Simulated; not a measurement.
# Angle-resolved view of trilayer T-SnO2, part 4 of 4

Aim: the bands that angle-resolved photoemission would see on trilayer T-SnO2, and the vacuum level.

DFT, r2SCAN, plane-wave PAW, default files, scalar-relativistic (the session's first sound run).

So far, gap on the k-mesh (eV): step 2 (the crystal that the slab is cut from) 2.61.

## Step 5: With spin–orbit coupling

This step: DFT, r2SCAN, plane-wave PAW, default files, with spin-orbit coupling.

Spin–orbit coupling splits and shifts levels of heavy atoms, so the bands are solved again with spinors.

The input, input.yaml:

```yaml
crystal:
  lattice:
    - [3.2305756169, -3.0e-10, 0.0]
    - [-1.6152878082, 2.7977605532, 0.0]
    - [0.0, 0.0, 27.8221658511]
  atoms:
    - { symbol: O, position: [0.3333333333, 0.6666666667, 0.7201463087] }
    - { symbol: Sn, position: [0.0, 0.0, 0.6851977379] }
    - { symbol: O, position: [0.6666666667, 0.3333333333, 0.6502866122] }
    - { symbol: O, position: [0.6666666667, 0.3333333333, 0.5349061788] }
    - { symbol: Sn, position: [0.0, 0.0, 0.5] }
    - { symbol: O, position: [0.3333333333, 0.6666666667, 0.4650938212] }
    - { symbol: O, position: [0.3333333333, 0.6666666667, 0.3497133878] }
    - { symbol: Sn, position: [0.0, 0.0, 0.3148022621] }
    - { symbol: O, position: [0.6666666667, 0.3333333333, 0.2798536913] }
kpoints:
  mp_grid: { grid: [12, 12, 1] }
  band_path:
    path:
      - [0.3333333333333, 0.3333333333333, 0.0]
      - [0.0, 0.0, 0.0]
      - [0.5, 0.0, 0.0]
      - [0.3333333333333, 0.3333333333333, 0.0]
    npoints: 20
scf:
  occupations: { method: fermi_dirac, width: 0.02 }
  n_extra_bands: 18
hamiltonian:
  xc: r2scan
  pseudopotentials: { kind: paw_fr }
output:
  forces: true
  write_potential: true
  volumetric_format: []
  fatbands: true
magnetization:
  noncollinear: true
  spin_orbit: true
```

The run is started by

```bash
$ dft run input.yaml --threads 4 --pin off --max-ram 8192MiB --backend cpu --events-out ev --progress --plain --runs-dir out
```

Numbers of over 12 decimals in the logs are rounded to 6 here.

What it wrote:

```text
[...]
non-collinear run that drives no moment, with spin-orbit: no starting moment large enough to seed its density (crystal.atoms[].spin), no starting occupations that ask for one, no magnetisation constraint and no magnetic field, so the semilocal B_xc is pinned to zero
Crystal: 9 atoms, lattice volume = 251.467 Å³
Basis set: ecut = 500 eV, 6347 PW (Γ), exchange–correlation on 96×96×864 points (64 copies of the dense FFT grid, shifted against one another)
Bands: 96, of which v1, the nominal top of the filled ones, is band 78 counted from 1 (77 counted from 0)
Symmetry: 12 space group operations + 12 with time reversal
[...]
k-points: 19 of 144
Projection manifold: j_resolved (fully-relativistic pseudo-atomic orbitals)
[...]
SCF iter   1: F=—  HF=-21503.334038 eV  |F-HF|=—  |Δ(HF+E_count)|=         —  Δρ=1.08e-1  dr2=3.11e1  dr2_τ=5.88e-1  dr2_m=0.00e0 (ungated)  ethr=3.10e-3  |M|=0.00e0 ∫|m|=0.00e0 μB  |m|>n=0.0e0 m-floor=0.0e0 τ_xc=0.0e0  β_m=0.30  ⟨swp⟩=9.1  Hψ=5277  notcnv=0  defer=26
[...]
spin=Noncollinear: Resta preconditioning applied to the charge; magnetization (m_x, m_y, m_z) channels mix plain (no charge-response kernel on spin).
SCF iter   2: F=—  HF=-21495.864354 eV  |F-HF|=—  |Δ(HF+E_count)|=    7.47e0  Δρ=4.39e-2  dr2=4.76e0  dr2_τ=9.60e-2  dr2_m=0.00e0 (ungated)  ethr=3.10e-3  |M|=0.00e0 ∫|m|=0.00e0 μB  |m|>n=0.0e0 m-floor=0.0e0 τ_xc=0.0e0  β_m=0.38  ⟨swp⟩=3.4  Hψ=2158  notcnv=0  defer=228
[...]
SCF iter   9: F=-21495.585869 eV  HF=-21495.585869 eV  |F-HF|=5.09e-9  |Δ(HF+E_count)|=   1.94e-7  Δρ=5.37e-6  dr2=5.59e-8  dr2_τ=1.94e-9  dr2_m=0.00e0 (ungated)  ethr=1.28e-10  |M|=0.00e0 ∫|m|=0.00e0 μB  |m|>n=0.0e0 m-floor=0.0e0 τ_xc=0.0e0  ⟨swp⟩=28.3  Hψ=9941  notcnv=0
SCF 1 converged in 9 iterations: F = -21495.585869 eV  dr2 = 5.59e-8
[...]
SCF converged after 9 iterations
Magnetization: |M| = 0.0000 μB,  M = (+0.0000, +0.0000, +0.0000) μB
Absolute magnetization: 0.0000 μB (∫|m|)
  site 0: m = (+0.0000, +0.0000, +0.0000) μB, |m| = 0.0000 μB  (R = 0.87 Å)
  site 1: m = (+0.0000, +0.0000, +0.0000) μB, |m| = 0.0000 μB  (R = 0.87 Å)
  site 2: m = (+0.0000, +0.0000, +0.0000) μB, |m| = 0.0000 μB  (R = 0.87 Å)
  site 3: m = (+0.0000, +0.0000, +0.0000) μB, |m| = 0.0000 μB  (R = 0.87 Å)
  site 4: m = (+0.0000, +0.0000, +0.0000) μB, |m| = 0.0000 μB  (R = 0.87 Å)
  site 5: m = (+0.0000, +0.0000, +0.0000) μB, |m| = 0.0000 μB  (R = 0.87 Å)
  site 6: m = (+0.0000, +0.0000, +0.0000) μB, |m| = 0.0000 μB  (R = 0.87 Å)
  site 7: m = (+0.0000, +0.0000, +0.0000) μB, |m| = 0.0000 μB  (R = 0.87 Å)
  site 8: m = (+0.0000, +0.0000, +0.0000) μB, |m| = 0.0000 μB  (R = 0.87 Å)
Free energy (F): -21495.585869 eV
[...]
Internal energy: -21495.585869 eV  (E = F + TS)
E sigma→0 (E₀):  -21495.585869 eV
Fermi energy:    0.313626 eV
[...]
--- Forces (eV/Å), atoms counted from 1 ---
  atom   1  O     -0.00000000     0.00000000    -0.00255270
  atom   2  Sn     0.00000000    -0.00000000     0.03385447
  atom   3  O      0.00000000    -0.00000000     0.01943275
  atom   4  O      0.00000000    -0.00000000    -0.01764501
  atom   5  Sn     0.00000000    -0.00000000     0.00000000
  atom   6  O     -0.00000000     0.00000000     0.01764501
  atom   7  O     -0.00000000     0.00000000    -0.01943275
  atom   8  Sn    -0.00000000     0.00000000    -0.03385447
  atom   9  O      0.00000000    -0.00000000     0.00255270
  max |Σ_I F_I| component: 8.67e-19 eV/Å
--- Band table (eV; the first three rows and the last of 19) ---
  k-point 0: bands = [... 74 lower, -1.8757, -1.8757, -1.6027, -1.6027, 1.6442, 1.6442, 1.9555, 1.9555, ... 14 higher]
  k-point 1: bands = [... 74 lower, -1.6295, -1.6295, -1.4294, -1.4294, 2.0420, 2.0420, 2.3157, 2.3157, ... 14 higher]
  k-point 2: bands = [... 74 lower, -1.4650, -1.4650, -1.2764, -1.2764, 2.9462, 2.9462, 3.1505, 3.1505, ... 14 higher]
  k-point 18: bands = [... 74 lower, -1.1870, -1.1870, -1.1748, -1.1748, 5.9253, 5.9253, 5.9356, 5.9356, ... 14 higher]
```

Elapsed: 4.4 min, on 4 threads of Arm Neoverse V2, shared host; peak memory 3.2 GiB.

Numbers from this step:

- free energy: -21495.5859 eV
- Fermi energy: 0.3136 eV
- gap on the k-mesh: 2.716 eV
- gap on the path: 2.716 eV
- least direct gap on the path: 3.247 eV
- valence top on path: 0 eV
- upper vacuum level less the lowest empty level (Kohn–Sham affinity): 5.708 eV

Electronic bands along the path, in eV, zero at the valence-band maximum; v1 is the highest filled band, c1 the lowest empty one:

```
point     v4     v3     v2     v1    c1    c2
    K  -0.12  -0.12  -0.10  -0.10  7.00  7.00
    Γ  -0.80  -0.80  -0.53  -0.53  2.72  2.72
    M  -0.30  -0.30  -0.13  -0.13  6.02  6.02
    K  -0.12  -0.12  -0.10  -0.10  7.00  7.00
```

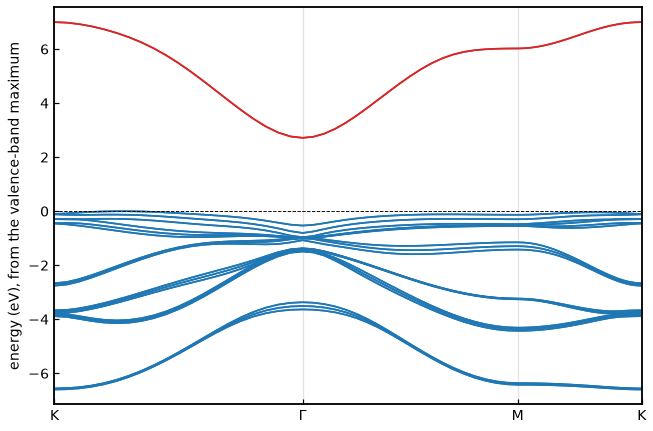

Electronic bands along the path; lines of filled and empty bands in two colours.

Side by side:

```
                                                                quantity  this run  base run  difference
                                   ionisation potential, upper face (eV)    8.4249    8.4246      3.0e-4
upper vacuum level less the lowest empty level (Kohn–Sham affinity) (eV)    5.7085    5.7124    -0.00390
                                                  gap on the k-mesh (eV)    2.7164    2.7123     0.00418
```

On this path the gap is indirect, 2.72 eV, with the valence top between K and Γ and the conduction bottom at Γ. The least direct gap is 3.25 eV.

## Step 6: What came out

```json
{
  "ionisation potential": "8.42 eV",
  "electron affinity (Kohn–Sham)": "5.71 eV"
}
```

What this shows: The valence top of trilayer T-SnO2 lies 8.42 eV below the vacuum and the lowest empty level 5.71 eV without spin–orbit coupling (8.42 and 5.71 eV with it). The gap on the path is indirect, from a point between K and Γ to Γ; with spin–orbit coupling it is indirect, from a point between K and Γ to Γ, 2.72 eV. The scalar-relativistic gap is 0.10 eV wider than in the crystal as given, the usual direction, since the bands that disperse along the stacking narrow in few sheets; relaxation of the sheet may add to it. At 21.2 eV the valence spectrum has its highest listed peaks within 10.8 eV at 0.5 eV (O 2p), 1.4 eV (O 2p), 2.4 eV (O 2p), 3.2 eV (O 2p) and 4.0 eV (O 2p). At 1486.7 eV the valence spectrum has its highest listed peaks within 13 eV at 0.6 eV (O 2p), 1.4 eV (mixed, O 2p leading), 2.5 eV (mixed, O 2p leading), 4.0 eV (mixed, Sn 5p leading) and 6.3 eV (Sn 5s), and the deeper Sn 4d line at 20.3 eV is higher still (without the spin–orbit splitting that a measurement shows). The shell named is the one with most of the intensity, cross sections included, not always the one with most states there. With spin-orbit coupling on, the ionisation potential stays within 0.02 eV. The structure comes from a computed Materials Project entry, not from a measurement. The in-plane lattice is the parent's, not this functional's own, and band edges are sensitive to such strain. Semilocal functionals put filled localised shells such as Sn 4d too near the top of the filled states. The affinity uses the Kohn–Sham gap, which is too small, so the true affinity is lower and the true ionisation potential usually higher.

[Logs are printed without paths, hosts, clocks, repeated set-up lines and the standing remarks that a program may print on its own settings, such as how far it seeks lower states.]

[Hosts, paths, dates, database ids (printed as entryN), source tags and the programs' standing remarks are cut or masked in the printed files.]

[Maps of the electrostatic potential energy from the program leave out the sawtooth potential of an applied field or a dipole correction, so their vacuum need not be flat; work functions include it.]
